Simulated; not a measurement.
Single-point calculation, with input and output: CaMg2

CaMg2 (I4/mmm, 3 atoms in the cell), computed with DFT r2SCAN, scalar-relativistic, plane waves, PAW, no spin polarisation.

The structure derives from a Materials Project entry. Figures and captions count atoms from 1; the log counts them from 0 in places.

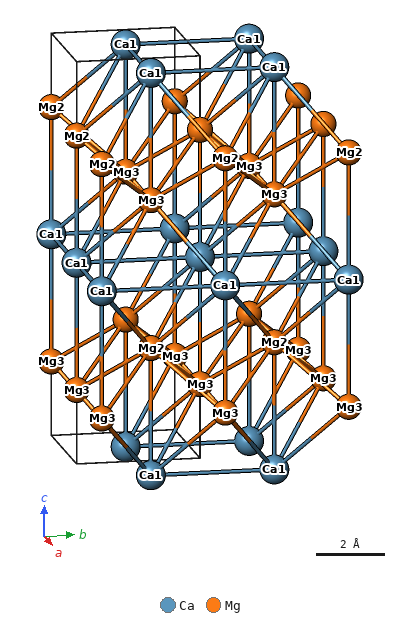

*The structure (ball-and-stick view of the cell 2 times as large as that of the calculation, set on its symmetry axes, repeated 2 × 2 × 1, seen slightly off an axis; atoms are numbered from 1 in the order of the input).*

### Input file
```yaml
crystal:
  lattice:
    - [0.0, -3.71510428, 0.0]
    - [3.71510428, 0.0, 0.0]
    - [-1.85755214, 1.85755214, 6.09659653]
  atoms:
    - { symbol: Ca, position: [0.5, 0.5, 0.0] }
    - { symbol: Mg, position: [0.81611299, 0.81611299, 0.63222598] }
    - { symbol: Mg, position: [0.18388701, 0.18388701, 0.36777402] }
basis:
  ecutwfc: 500
  fft_grid_basis: typed
kpoints:
  mp_grid: { grid: [10, 10, 10] }
hamiltonian:
  xc: r2scan
  pseudopotentials: { kind: paw }
scf:
  occupations: { method: gaussian, width: 0.05 }
output:
  forces: true
  stress: true
  eigenvalues: true
  bader: true
  write_density: true
  volumetric_format: npy
```

Launch command:
```bash
dft run input.yaml --threads 1 --pin off --max-ram 2560MiB --backend cpu --events-out ev --progress --plain --runs-dir out
```

### What the program printed
```
Engine: dft, aarch64-unknown-linux-gnu
Pseudopotentials: kind: paw
Pseudopotential: Ca, paw, valence charge 10, recommended cutoff 500 eV (meta_gga), Ca.paw
Pseudopotential: Mg, paw, valence charge 10, recommended cutoff 500 eV (meta_gga), Mg.paw
Functional definition: r2SCAN
  parameter k0 = 0.174
  parameter k1 = 0.065
  parameter a1 = 4.9479
  exchange = r2scan_x(k0 = k0, k1 = k1, a1 = a1)
  correlation = r2scan_c
Crystal: 3 atoms, lattice volume = 84.145 Å³
Basis set: ecut = 500 eV, 2131 PW (Γ), exchange–correlation on 120×120×200 points (64 copies of the dense FFT grid, shifted against one another)
Bands: 19, of which v1, the nominal top of the filled ones, is band 15 counted from 1 (14 counted from 0)
Symmetry: 16 space group operations
Space group: I4/mmm (ITA 139), of the structure as read, at distance tolerance 4.4e-5 Å
k-points: 102 of 1000
Non-local potential: Ca, projectors of the file, l = 0: 3, l = 1: 2, l = 2: 2
Non-local potential: Mg, projectors of the file, l = 0: 3, l = 1: 2, l = 2: 1
PAW form: soft (Blöchl's): semilocal exchange-correlation on the pseudo side does not see the compensation charge
PAW frozen core: Ca, regenerated for the run's functional (the file was generated under x = pbe(κ = 0.804, μ = 0.2195149727645171), c = pbe(β = 0.06672455060314922))
PAW frozen core: Mg, regenerated for the run's functional (the file was generated under x = pbe(κ = 0.804, μ = 0.2195149727645171), c = pbe(β = 0.06672455060314922))
PAW one-centre angular grid: Ca, 302 points (default); XC on 160 Gauss nodes
PAW one-centre angular grid: Mg, 302 points (default); XC on 224 Gauss nodes
Initial density: superposition of atomic densities (neutral atoms: chi_scale 0, normalization atom), corrected by the library's trained network
Initial wavefunctions: pseudopotential atomic-orbital guess
Functional: x = r2scan, c = r2scan; τ floored in thin density (d = 2e-4 eV/Å³)
SCF iter   1: F=—  HF=-5674.621798 eV  |F-HF|=—  |Δ(HF+E_count)|=         —  Δρ=6.69e-3  dr2=3.34e-2  dr2_τ=2.20e-3  ethr=1.77e-3  ⟨swp⟩=7.6  Hψ=11318  notcnv=0
preconditioner: auto → Kerker (q_TF=auto, 2.297 Å⁻¹)  [metal: Δε(μ)=0.016 eV  Ē_g=4.349 eV  σ=0.050 eV  W_gap=0.18  n_scr=20 (ndim 8)  ℏωp=9.9 eV  f_vac=0.000  D(μ)=1.75/eV (n_scr^D=10)]
SCF iter   2: F=—  HF=-5674.658745 eV  |F-HF|=—  |Δ(HF+E_count)|=   3.69e-2  Δρ=3.10e-3  dr2=1.10e-2  dr2_τ=1.36e-4  ethr=1.11e-4  ⟨swp⟩=2.5  Hψ=4491  notcnv=0  defer=19
SCF iter   3: F=—  HF=-5674.657813 eV  |F-HF|=—  |Δ(HF+E_count)|=   9.32e-4  Δρ=8.88e-4  dr2=1.52e-3  dr2_τ=2.69e-5  ethr=3.66e-5  ⟨swp⟩=3.0  Hψ=3839  notcnv=0  defer=19
SCF iter   4: F=—  HF=-5674.657797 eV  |F-HF|=—  |Δ(HF+E_count)|=   1.59e-5  Δρ=1.93e-4  dr2=2.90e-5  dr2_τ=2.03e-6  ethr=5.06e-6  ⟨swp⟩=2.0  Hψ=2436  notcnv=0  defer=19
SCF iter   5: F=—  HF=-5674.657806 eV  |F-HF|=—  |Δ(HF+E_count)|=   8.26e-6  Δρ=4.50e-5  dr2=2.51e-6  dr2_τ=2.11e-7  ethr=9.66e-8  ⟨swp⟩=2.0  Hψ=2612  notcnv=0  defer=19
SCF iter   6: F=—  HF=-5674.657805 eV  |F-HF|=—  |Δ(HF+E_count)|=   2.92e-7  Δρ=1.43e-5  dr2=3.33e-7  dr2_τ=2.25e-8  ethr=8.38e-9  ⟨swp⟩=2.3  Hψ=3286  notcnv=0  defer=19
SCF iter   7: F=-5674.657805 eV  HF=-5674.657805 eV  |F-HF|=4.44e-10  |Δ(HF+E_count)|=   1.14e-8  Δρ=2.88e-6  dr2=1.40e-8  dr2_τ=3.08e-10  ethr=3.33e-10  ⟨swp⟩=5.8  Hψ=8656  notcnv=0
SCF 1 converged in 7 iterations: F = -5674.657805 eV  dr2 = 1.40e-8
  greatest PAW one-centre occupation: 1.000 electrons in one spin orbital (limit 2), on the Mg atom at site 2 (counted from 0), in its partial waves of l = 0
```

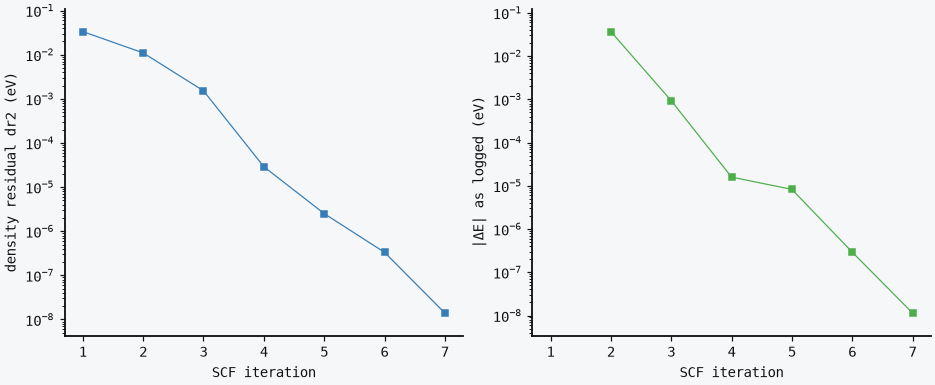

*Convergence of the self-consistent field: density residual dr2 and size of the energy change against the SCF iteration.*

The residual falls at every step.

```
SCF converged after 7 iterations
Free energy (F): -5674.657805 eV
Harris-Foulkes:  -5674.657805 eV  (|F-HF|=4.44e-10)
Internal energy: -5674.655139 eV  (E = F + TS)
E sigma→0 (E₀):  -5674.656472 eV
Entropy (-TS):   -0.002667 eV (-0.889 meV/atom)
Fermi energy:    5.474190 eV
--- Per-component energies (eV) ---
  E_band       = -918.147050
  E_kinetic    = 424.606161
  E_local      = -4145.794236  (includes V_loc(G=0)·N_el)
  E_nonlocal   = 255.163450
  E_hartree    = 1473.868342
  E_xc         = -187.924856
  E_vxc        = -268.172835  (∫ρ·V_xc dr)
  E_paw        = -1456.414290  (= ΣΔE_a)
  E_vpaw       = -148.211155  (= ΣTr[D̂ρ^β])
  E_aug_tail   = -0.000007  (compensation charges beyond the density's cutoff)
  E_vtau       = 16.524846  (kinetic-family band-sum trace: ∫τ·v_τ [+ j·A + Jᵃ·Aᵃ] dr)
  E_ewald      = -2037.886621
  E_core_change = -0.273082  (= ΣΔE_core)
  E_smearing   = -0.002667  (= −TS)
  E_closure    = -0.000000  (closes the sum)
  Σ components = -5674.657805   (vs F -5674.657805, Δ=0.00e0)
--- Forces (eV/Å), atoms counted from 1 ---
  atom   1  Ca    -0.00000000    -0.00000000    -0.00000000
  atom   2  Mg     0.00000000     0.00000000    -0.03819014
  atom   3  Mg    -0.00000000     0.00000000     0.03819014
  max |Σ_I F_I| component: 2.37e-29 eV/Å
--- Stress (GPa, compression-positive) ---
        0.258443       0.000000       0.000000
        0.000000       0.258443      -0.000000
        0.000000      -0.000000      -0.266159
  P = ⅓ Tr σ = 0.0836 GPa (0.836 kbar)
--- Band table (eV; the first three rows and the last of 102) ---
  k-point 0: bands = ["-73.3418", "-73.3385", "-38.4450", "-38.4427", "-38.4427", "-38.4342", "-38.4271", "-38.4271", "-37.7842", "-17.9096", "-17.8535", "-17.8535", "-0.6829", "3.7922", "3.8472", "7.1855", "8.7031", "8.7031", "9.5855"]
  k-point 1: bands = ["-73.3418", "-73.3385", "-38.4450", "-38.4427", "-38.4427", "-38.4343", "-38.4271", "-38.4271", "-37.7842", "-17.9096", "-17.8535", "-17.8535", "-0.6432", "3.1090", "4.5671", "7.1717", "8.7338", "8.7338", "9.5119"]
  k-point 2: bands = ["-73.3418", "-73.3385", "-38.4449", "-38.4427", "-38.4427", "-38.4344", "-38.4271", "-38.4271", "-37.7842", "-17.9098", "-17.8535", "-17.8535", "-0.5277", "2.4583", "5.3219", "7.1369", "8.8233", "8.8233", "9.3181"]
  k-point 101: bands = ["-73.3400", "-73.3400", "-38.4478", "-38.4478", "-38.4391", "-38.4390", "-38.4274", "-38.4274", "-37.7659", "-17.9669", "-17.9669", "-17.8793", "4.4179", "4.6578", "4.7038", "5.5961", "6.6409", "6.7334", "6.8519"]
--- Bader charges: 3 sites ---
  site symbol  charge [e]  shift [e]
     0     Ca      1.1997     0.0000
     1     Mg     -0.5995     0.0000
     2     Mg     -0.6002     0.0000
  estimated error of the sums over rays = 3.5e-4 e
```

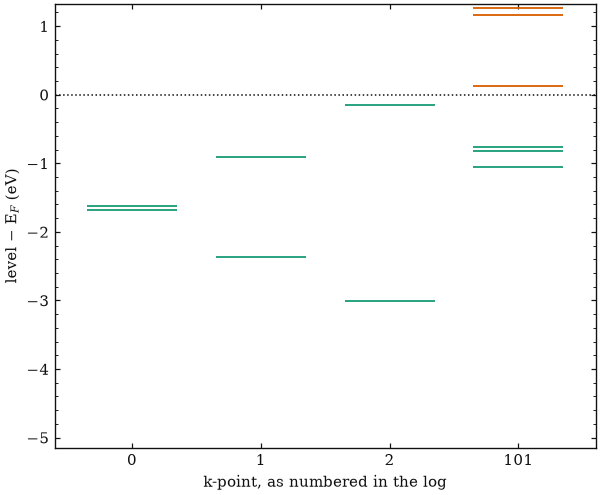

*Kohn–Sham levels near the Fermi level (dotted) at the few k-points that the log prints; levels within 0.02 eV of each other stand side by side.*

The system is metallic on the full mesh.

### Summary

- outcome: converged
- space group (tolerance 0.01 Å): I4/mmm (139)
- electrons treated: 30
- free energy: −5674.6578 eV
- Fermi energy: 5.474 eV
- gap on the k-point mesh: none (metallic)
- pressure: 0.08 GPa
- largest force (length of the vector): 0.038 eV/Å
- hardware: 1 thread of Arm Neoverse N1, 98 GiB of memory available, shared host
- wall time: 63 s
- peak memory: 0.61 GiB
